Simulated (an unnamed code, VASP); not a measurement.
# InSe: VASP beside the unnamed code

Wanted: the spread between two codes on one cell, functional and k mesh.

Method: plane waves, with VASP 6.6.1 beside it; single point at LDA, single point at r2SCAN and single point at r2SCAN with rVV10, in the unnamed code.

The database entry behind the starting cell differs from later determinations by our own check (c about 1.7 % long), so it need not match the best structure at ambient conditions.

### Step 1. Starting point

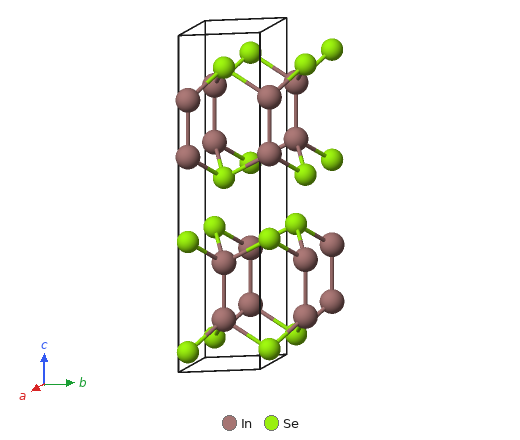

The starting structure, seen slightly off an axis (indium brown, selenium green). 2×2×1 cells are drawn.

Structure file:

```cif
data_structure
_symmetry_space_group_name_H-M 'P6_3/mmc'
_symmetry_Int_Tables_number 194
_cell_length_a 3.9555
_cell_length_b 3.9555
_cell_length_c 16.3174
_cell_angle_alpha 90.000
_cell_angle_beta 90.000
_cell_angle_gamma 120.000
_cell_volume 221.10
loop_
_atom_site_label
_atom_site_type_symbol
_atom_site_symmetry_multiplicity
_atom_site_Wyckoff_symbol
_atom_site_fract_x
_atom_site_fract_y
_atom_site_fract_z
_atom_site_occupancy
In1 In 4 f 0.33333 0.66667 0.16573 1
Se1 Se 4 f 0.33333 0.66667 0.58639 1
```

### Step 2. The unnamed code: single point, LDA

The unnamed code runs on its default PAW (the set named soft_2) files.

A single point gives forces, pressure and levels at one fixed geometry, so differences don't come from the geometry; what else differs is listed under the comparison.

Contents of input.yaml:

```yaml
crystal:
  lattice:
    - [3.9555413762, 2.0e-10, 0.0]
    - [-1.9777706928, 3.4255993149, 0.0]
    - [0.0, 0.0, 16.3173904652]
  atoms:
    - { symbol: In, position: [0.333333333, 0.666666667, 0.1657263933] }
    - { symbol: In, position: [0.666666667, 0.333333333, 0.6657263933] }
    - { symbol: In, position: [0.333333333, 0.666666667, 0.3342736067] }
    - { symbol: In, position: [0.666666667, 0.333333333, 0.8342736067] }
    - { symbol: Se, position: [0.333333333, 0.666666667, 0.5863912152] }
    - { symbol: Se, position: [0.666666667, 0.333333333, 0.0863912152] }
    - { symbol: Se, position: [0.333333333, 0.666666667, 0.9136087848] }
    - { symbol: Se, position: [0.666666667, 0.333333333, 0.4136087848] }
hamiltonian:
  xc: lda
  pseudopotentials: { kind: paw }
kpoints:
  mp_grid: { grid: [7, 7, 2] }
scf:
  occupations: { method: gaussian, width: 0.02 }
  n_extra_bands: 6
output:
  forces: true
  stress: true
  eigenvalues: true
  write_density: true
  write_potential: true
  elf: true
  volumetric_format: npy
```

Launch:

```
dft run input.yaml --threads 4 --pin off --max-ram 9216MiB --backend cpu --events-out ev --progress --plain --runs-dir out
```

Numbers of over 12 decimals in the logs are rounded to 6 here.

What it wrote:

```text
Warning: the atoms were moved onto the symmetric positions of the space group found under crystal.symmetry.tolerance 1.0e-5 (fractional; no operation is sought that the atoms, as they stand in a round, miss by more than twice it, and no atom is moved by as much as it), and the run uses the moved positions. Before a round's move an operation carried an atom to 3.96e-9 Å from where it should land, the largest such dist [...]
scf.n_extra_bands = 6 over 58 filled bands (N_el = 116.0): the run solves 64 bands
Engine: dft, aarch64-unknown-linux-gnu
Pseudopotentials: kind: paw
Pseudopotential: In, paw, valence charge 13, recommended cutoff 420 eV (normal), In.paw
Pseudopotential: Se, paw, valence charge 16, recommended cutoff 420 eV (normal), Se.paw
Functional definition: SPW92
  exchange = slater_x
  correlation = pw_c
Crystal: 8 atoms, lattice volume = 221.102 Å³
Basis set: ecut = 420 eV, 4387 PW (Γ)
Bands: 64, of which v1, the nominal top of the filled ones, is band 58 counted from 1 (57 counted from 0)
Symmetry: 24 space group operations
Space group: P63/mmc (ITA 194), of the structure as read, at distance tolerance 6.0e-5 Å
k-points: 16 of 98
Non-local potential: In, projectors of the file, l = 0: 2, l = 1: 2, l = 2: 2, l = 3: 2
Non-local potential: Se, projectors of the file, l = 0: 2, l = 1: 2, l = 2: 3, l = 3: 1
PAW form: soft (Blöchl's): semilocal exchange-correlation on the pseudo side does not see the compensation charge
PAW frozen core: In, regenerated for the run's functional, and the local potential with it (the file was generated under x = pbe(κ = 0.804, μ = 0.219515), c = pbe(β = 0.066725))
PAW frozen core: Se, regenerated for the run's functional, and the local potential with it (the file was generated under x = pbe(κ = 0.804, μ = 0.219515), c = pbe(β = 0.066725))
PAW one-centre angular grid: In, 590 points (default); XC on 64 Gauss nodes
PAW one-centre angular grid: Se, 590 points (default); XC on 64 Gauss nodes
Initial density: superposition of atomic densities (neutral atoms: chi_scale 0, normalization atom), corrected by the library's trained network
Initial wavefunctions: pseudopotential atomic-orbital guess
Functional: x = slater, c = lda
SCF iter   1: F=—  HF=-43365.503754 eV  |F-HF|=—  |Δ(HF+E_count)|=         —  Δρ=6.94e-3  dr2=1.10e-1  ethr=1.77e-3  ⟨swp⟩=6.2  Hψ=4212  notcnv=0
preconditioner: auto → Resta (q_TF=auto, 2.450 Å⁻¹)  ε∞=3.9  [insulator: Δε(μ)=0.292 eV  Ē_g=12.701 eV  σ=0.020 eV  W_gap=1.00  n_scr=66 (ndim 8)  ℏωp=21.8 eV  f_vac=0.063  D(μ)=0.00/eV (n_scr^D=0)  ε∞_Penn≈3.9]
SCF iter   2: F=—  HF=-43365.476418 eV  |F-HF|=—  |Δ(HF+E_count)|=   2.73e-2  Δρ=2.93e-3  dr2=1.07e-2  ethr=9.45e-5  ⟨swp⟩=3.6  Hψ=1946  notcnv=0  defer=31
SCF iter   3: F=—  HF=-43365.473921 eV  |F-HF|=—  |Δ(HF+E_count)|=   2.50e-3  Δρ=8.65e-4  dr2=1.22e-3  ethr=9.26e-6  ⟨swp⟩=2.0  Hψ=1636  notcnv=0  defer=31
SCF iter   4: F=—  HF=-43365.473750 eV  |F-HF|=—  |Δ(HF+E_count)|=   1.71e-4  Δρ=2.09e-4  dr2=9.96e-5  ethr=1.05e-6  ⟨swp⟩=2.0  Hψ=1208  notcnv=0  defer=31
SCF iter   5: F=—  HF=-43365.473775 eV  |F-HF|=—  |Δ(HF+E_count)|=   2.49e-5  Δρ=4.64e-5  dr2=4.91e-6  ethr=8.59e-8  ⟨swp⟩=2.3  Hψ=1830  notcnv=0  defer=31
SCF iter   6: F=—  HF=-43365.473776 eV  |F-HF|=—  |Δ(HF+E_count)|=   1.32e-6  Δρ=8.94e-6  dr2=2.59e-7  ethr=4.24e-9  ⟨swp⟩=2.0  Hψ=1881  notcnv=0  defer=31
SCF iter   7: F=-43365.473776 eV  HF=-43365.473776 eV  |F-HF|=2.25e-9  |Δ(HF+E_count)|=   3.04e-8  Δρ=3.78e-6  dr2=4.57e-8  ethr=8.62e-11  ⟨swp⟩=12.9  Hψ=7976  notcnv=0
SCF 1 converged in 7 iterations: F = -43365.473776 eV  dr2 = 4.57e-8
  Residual-converged pass: ⟨swp⟩=1.0  Hψ=1088  notcnv=0  max |occ|·‖R‖ = 7.0e-9 eV (tolerance 1.0e-8 eV)  dr2=4.57e-8  dr2_onsite=1.44e-8  max |Δocc| = 3.9e-37
  greatest PAW one-centre occupation: 1.000 electrons in one spin orbital (limit 2), on the Se atom at site 7 (counted from 0), in its partial waves of l = 2
SCF converged after 7 iterations
Free energy (F): -43365.473776 eV
Harris-Foulkes:  -43365.473776 eV  (|F-HF|=2.25e-9)
Internal energy: -43365.473776 eV  (E = F + TS)
E sigma→0 (E₀):  -43365.473776 eV
Fermi energy:    7.847574 eV
--- Per-component energies (eV) ---
  E_band       = -1791.038371
  E_kinetic    = 1453.543943
  E_local      = -15425.791865  (includes V_loc(G=0)·N_el)
  E_nonlocal   = -875.637206
  E_hartree    = 7108.062158
  E_xc         = -1268.837536
  E_vxc        = -798.808387  (∫ρ·V_xc dr)
  E_paw        = -23370.233177  (= ΣΔE_a)
  E_vpaw       = -360.486124  (= ΣTr[D̂ρ^β])
  E_aug_tail   = -0.002314  (compensation charges beyond the density's cutoff)
  E_ewald      = -10996.585373
  E_core_change = 10.007595  (= ΣΔE_core)
  E_smearing   = -0.000000  (= −TS)
  E_closure    = 0.000000  (closes the sum)
  Σ components = -43365.473776   (vs F -43365.473776, Δ=0.00e0)
--- Forces (eV/Å), atoms counted from 1 ---
  atom   1  In     0.00000000    -0.00000000    -0.04785455
  atom   2  In    -0.00000000     0.00000000    -0.04785455
  atom   3  In     0.00000000    -0.00000000     0.04785455
  atom   4  In    -0.00000000     0.00000000     0.04785455
  atom   5  Se     0.00000000    -0.00000000     0.16043207
  atom   6  Se    -0.00000000     0.00000000     0.16043207
  atom   7  Se     0.00000000    -0.00000000    -0.16043207
  atom   8  Se    -0.00000000     0.00000000    -0.16043207
  max |Σ_I F_I| component: 1.85e-17 eV/Å
--- Stress (GPa, compression-positive) ---
        0.013272      -0.000000       0.000000
       -0.000000       0.013272       0.000000
        0.000000       0.000000      -0.291209
  P = ⅓ Tr σ = -0.0882 GPa (-0.882 kbar)
--- Band table (eV; the first three rows and the last of 16) ---
  k-point 0: bands = [... 54 lower, 6.5869, 6.6690, 6.6690, 7.6931, 8.0020, 9.6414, 9.8277, 9.8661, ... 2 higher]
  k-point 1: bands = [... 54 lower, 6.6329, 6.6329, 6.6361, 6.6361, 9.0002, 9.0002, 9.8784, 9.8784, ... 2 higher]
  k-point 2: bands = [... 54 lower, 6.3588, 6.4691, 6.4753, 7.5627, 9.1438, 9.9274, 10.3806, 10.6498, ... 2 higher]
  k-point 15: bands = [... 54 lower, 5.4333, 5.4333, 6.0917, 6.0917, 9.3815, 9.3815, 9.9158, 9.9158, ... 2 higher]
```

Elapsed: 4.5 s, on 4 threads of Arm Neoverse V2, shared host; peak memory 0.72 GiB.

The run ends at a pressure of -0.09 GPa, with forces up to 0.16 eV/Å.

### Step 3. VASP: single point, LDA

The same cell, functional (in two slightly different forms), mesh and smearing now go to VASP, with its own data sets and cutoff.

Lines of VASP's logs that name or quote its potential files are left out.

Contents of INCAR:

```
SYSTEM = InSe
PREC = Accurate
ENCUT = 450
EDIFF = 1E-06
NELM = 100
ISMEAR = 0
SIGMA = 0.02
LREAL = .FALSE.
ALGO = Normal
GGA = CA
NBANDS = 47
LASPH = .TRUE.
LORBIT = 11
LWAVE = .FALSE.
LCHARG = .FALSE.
KPAR = 4
```

Contents of POSCAR:

```
InSe
1.0
    3.9555413762      0.0000000002      0.0000000000
   -1.9777706928      3.4255993149      0.0000000000
    0.0000000000      0.0000000000     16.3173904652
In Se
4 4
Direct
    0.3333333330      0.6666666670      0.1657263933
    0.6666666670      0.3333333330      0.6657263933
    0.3333333330      0.6666666670      0.3342736067
    0.6666666670      0.3333333330      0.8342736067
    0.3333333330      0.6666666670      0.5863912152
    0.6666666670      0.3333333330      0.0863912152
    0.3333333330      0.6666666670      0.9136087848
    0.6666666670      0.3333333330      0.4136087848
```

Contents of KPOINTS:

```
Automatic mesh
0
Gamma
7 7 2
0 0 0
```

The projector-augmented-wave data sets are In_d and Se (PBE family, release 64).

Launch:

```
mpirun -np 4 vasp_std
```

What it wrote:

```text
[banner, memory and clock lines left out]
running    4 mpi-ranks, on    1 nodes
 distrk:  each k-point on    1 cores,    4 groups
 distr:  one band on    1 cores,    1 groups

 POSCAR found type information on POSCAR InSe
 POSCAR found :  2 types and       8 ions
|                                                                             |
|               ----> ADVICE to this user running VASP <----                  |
|                                                                             |
|     You enforced a specific xc type in the INCAR file but a different       |
|     [... a line on the potential file left out ...]
|     I HOPE YOU KNOW WHAT YOU ARE DOING!                                     |
|                                                                             |

 LDA part: xc-table for (Slater(with rela. corr.)+CA(PZ))
 , standard interpolation
 POSCAR, INCAR and KPOINTS ok, starting setup
 FFT: planning ... GRIDC
 FFT: planning ... GRID_SOFT
 FFT: planning ... GRID
 WAVECAR not read
 entering main loop
       N       E                     dE             d eps       ncg     rms          rms(c)
DAV:   1     0.753989445219E+03    0.75399E+03   -0.31268E+04  1504   0.166E+03
DAV:   2     0.801326132110E+02   -0.67386E+03   -0.65542E+03  1512   0.452E+02
DAV:   3    -0.274200575828E+02   -0.10755E+03   -0.10380E+03  1828   0.194E+02
DAV:   4    -0.343549864791E+02   -0.69349E+01   -0.68807E+01  1792   0.484E+01
DAV:   5    -0.346231894210E+02   -0.26820E+00   -0.26798E+00  1907   0.940E+00    0.112E+01
DAV:   6    -0.336046229465E+02    0.10186E+01   -0.17924E+00  2002   0.199E+01    0.581E+00
DAV:   7    -0.335192998493E+02    0.85323E-01   -0.95834E-01  2218   0.641E+00    0.152E+00
DAV:   8    -0.335106942240E+02    0.86056E-02   -0.10208E-01  2248   0.318E+00    0.129E+00
DAV:   9    -0.335094232382E+02    0.12710E-02   -0.14861E-02  1977   0.517E-01    0.655E-01
DAV:  10    -0.335079104215E+02    0.15128E-02   -0.26829E-03  2201   0.640E-01    0.219E-01
DAV:  11    -0.335079092686E+02    0.11529E-05   -0.86557E-04  1746   0.152E-01    0.232E-02
DAV:  12    -0.335079129709E+02   -0.37023E-05   -0.61815E-05  2402   0.399E-02    0.331E-02
DAV:  13    -0.335079137982E+02   -0.82725E-06   -0.36328E-06  1411   0.158E-02
   1 F= -.33507914E+02 E0= -.33507914E+02  d E =-.631940E-13
```

Hardware: 4 MPI ranks of Intel Xeon 6975P-C (Granite Rapids), shared host.

From OUTCAR (step 3):

```text
ion  position               nearest neighbor table
   1  0.333  0.667  0.166-   6 2.63   6 2.63   6 2.63   3 2.75
   2  0.667  0.333  0.666-   5 2.63   5 2.63   5 2.63   4 2.75
   3  0.333  0.667  0.334-   8 2.63   8 2.63   8 2.63   1 2.75
   4  0.667  0.333  0.834-   7 2.63   7 2.63   7 2.63   2 2.75
   5  0.333  0.667  0.586-   2 2.63   2 2.63   2 2.63
   6  0.667  0.333  0.086-   1 2.63   1 2.63   1 2.63
   7  0.333  0.667  0.914-   4 2.63   4 2.63   4 2.63
   8  0.667  0.333  0.414-   3 2.63   3 2.63   3 2.63

  LATTYP: Found a hexagonal cell.
 ALAT       =     3.9555413762
 C/A-ratio  =     4.1251977702

 Subroutine GETGRP returns: Found 24 space group operations
 (whereof 12 operations were pure point group operations)

The static configuration has the point symmetry D_3d.
 The point group associated with its full space group is D_6h.

 Found     16 irreducible k-points:

   k-points           NKPTS =     16   k-points in BZ     NKDIM =     16   number of bands    NBANDS=     47

   dimension x,y,z NGX =    28 NGY =   28 NGZ =  120
   dimension x,y,z NGXF=    56 NGYF=   56 NGZF=  240

   ENCUT  =  450.0 eV  33.07 Ry    5.75 a.u.   6.84  6.84 28.22*2*pi/ulx,y,z

   NELECT =      76.0000    total number of electrons

 k-points in reciprocal lattice and weights: Automatic mesh
   0.00000000  0.00000000  0.00000000       0.010
   0.14285714  0.00000000  0.00000000       0.061
   0.28571429 -0.00000000  0.00000000       0.061
   0.42857143  0.00000000  0.00000000       0.061
   0.14285714  0.14285714  0.00000000       0.061
   0.28571429  0.14285714  0.00000000       0.122
   0.42857143  0.14285714  0.00000000       0.061
   0.28571429  0.28571429  0.00000000       0.061
   0.00000000  0.00000000  0.50000000       0.010
[...]
0.42857143  0.14285714  0.50000000       0.061
   0.28571429  0.28571429  0.50000000       0.061

 average (electrostatic) potential at core
       1 -96.5320       2 -96.5320       3 -96.5320       4 -96.5320       5 -53.5112
       6 -53.5112       7 -53.5112       8 -53.5112

 E-fermi :   4.4579

 k-point     1 :       0.0000    0.0000    0.0000
  band No.  band energies     occupation
    ...
     34       3.2463      2.00000
     35       3.2463      2.00000
     36       3.3290      2.00000
     37       3.3290      2.00000
     38       4.3655      2.00000
     39       4.6868      0.00000
     40       6.3089      0.00000
     41       6.4997      0.00000
     42       6.5242      0.00000
     43       8.5421      0.00000
    ...

 k-point     2 :       0.1429    0.0000    0.0000
  band No.  band energies     occupation
    ...
     34       2.7569      2.00000
     35       3.0166      2.00000
     36       3.1294      2.00000
     37       3.1339      2.00000
     38       4.2336      2.00000
     39       5.8261      0.00000
     40       6.6040      0.00000
     41       7.0404      0.00000
     42       7.3146      0.00000
     43       7.8343      0.00000
    ...

 k-point     3 :       0.2857   -0.0000    0.0000
  band No.  band energies     occupation
    ...
     34       2.5197      2.00000
     35       2.5483      2.00000
     36       2.7248      2.00000
     37       3.2813      2.00000
     38       3.4028      2.00000
     39       5.8975      0.00000
     40       6.1283      0.00000
     41       6.4927      0.00000
     42       6.6799      0.00000
     43       7.8227      0.00000
    ...

  Total        0.3937606      0.3937606     -0.0342635     -0.0000000     -0.0000000     -0.0000000
  in kB        2.8533145      2.8533145     -0.2482839     -0.0000000     -0.0000000     -0.0000000
  external PRESSURE =       1.8194484 kB  Pullay stress =       0.0000000 kB

  energy-cutoff  :      450.00
  volume of cell :      221.10
      direct lattice vectors                 reciprocal lattice vectors
     3.955541376  0.000000000  0.000000000     0.252809895  0.145959861  0.000000000
    -1.977770693  3.425599315  0.000000000    -0.000000000  0.291919722  0.000000000
     0.000000000  0.000000000 16.317390465     0.000000000  0.000000000  0.061284309

 POSITION                                       TOTAL-FORCE (eV/Angst)
 -----------------------------------------------------------------------------------
     -0.00000      2.28373      2.70422        -0.000000      0.000000     -0.018830
      1.97777      1.14187     10.86292        -0.000000     -0.000000     -0.018830
     -0.00000      2.28373      5.45447        -0.000000      0.000000      0.018830
      1.97777      1.14187     13.61317         0.000000     -0.000000      0.018830
     -0.00000      2.28373      9.56837        -0.000000     -0.000000      0.116786
      1.97777      1.14187      1.40968         0.000000      0.000000      0.116786
     -0.00000      2.28373     14.90771        -0.000000     -0.000000     -0.116786
      1.97777      1.14187      6.74902         0.000000      0.000000     -0.116786
 -----------------------------------------------------------------------------------
    total drift:                                0.000001     -0.000000      0.000001

  FREE ENERGIE OF THE ION-ELECTRON SYSTEM (eV)
  ---------------------------------------------------
  free  energy   TOTEN  =       -33.5079137982 eV

  energy  without entropy=      -33.5079137982  energy(sigma->0) =      -33.50791380

 total charge
# of ion       s       p       d       tot
------------------------------------------
    1        0.869   0.705   9.892  11.466
    2        0.869   0.705   9.892  11.466
    3        0.869   0.705   9.892  11.466
    4        0.869   0.705   9.892  11.466
    5        1.481   2.324   0.026   3.831
    6        1.481   2.324   0.026   3.831
    7        1.481   2.324   0.026   3.831
    8        1.481   2.324   0.026   3.831
--------------------------------------------------
tot          9.403  12.114  39.672  61.189

[... 3 further parts left out ...]
```

The PAW data sets were made with PBE, though LDA sets exist; this is a small mismatch.

### Step 4. Comparison

Known differences besides the PAW data sets themselves: the two LDA forms differ slightly; the data sets hold 116 valence electrons in the unnamed code (default PAW (the set named soft_2) files) and 76 in VASP; the cutoff is 420 eV in the unnamed code and 450 eV in VASP; the unnamed code makes its cores anew for this functional, VASP keeps those of its PBE data sets. Total energies have different zeros and are not compared.

Compared:

```tsv
quantity	unnamed code	VASP	difference
pressure (GPa)	-0.09	0.18	-0.27
gap on the k mesh (eV)	0.309	0.321	-0.012
```

Forces (eV/Å; atoms numbered as in POSCAR):

```tsv
atom	unnamed code x, y, z	VASP x, y, z
In1	0.000, 0.000, -0.048	0.000, 0.000, -0.019
In2	0.000, 0.000, -0.048	0.000, 0.000, -0.019
In3	0.000, 0.000, 0.048	0.000, 0.000, 0.019
In4	0.000, 0.000, 0.048	0.000, 0.000, 0.019
Se5	0.000, 0.000, 0.160	0.000, 0.000, 0.117
Se6	0.000, 0.000, 0.160	0.000, 0.000, 0.117
Se7	0.000, 0.000, -0.160	0.000, 0.000, -0.117
Se8	0.000, 0.000, -0.160	0.000, 0.000, -0.117
```

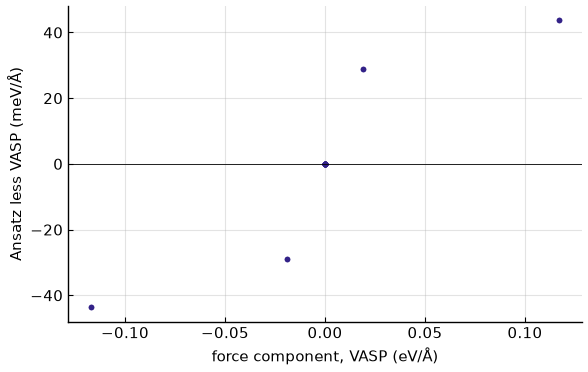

Difference of the force components against their size.

The forces differ by 21 meV/Å r.m.s., which is 44.3 % of the r.m.s. force of 0.05 eV/Å (both taken over all components).

### Step 5. What moves the difference

The difference is large enough to ask for its cause, so further runs change the set-up of one program at a time, as the table lists.

```tsv
run	r.m.s. force difference (meV/Å)
as above	21
cores kept as stored, as VASP does, whose cores stay as stored	18
The unnamed code's all-electron LAPW method	21
The unnamed code's larger PAW set (cutoff 620 eV)	21
norm-conserving potentials (cutoff 1170 eV)	22
```

Wall times of the further runs, in the table's order: the unnamed code 3.2 s, the unnamed code 41 s, the unnamed code 12 s and the unnamed code 18 s, on 4 threads of Arm Neoverse V2, shared host.

(Part 1 of 2 ends here.)

[Lines on the potential files, build, host, timing and source positions are cut from VASP's logs without a mark.]

[Logs are printed without paths, hosts, clocks, repeated set-up lines and the standing remarks that a program may print on its own settings, such as how far it seeks lower states.]

[Hosts, paths, dates, database ids (printed as entryN), source tags and the programs' standing remarks are cut or masked in the printed files.]
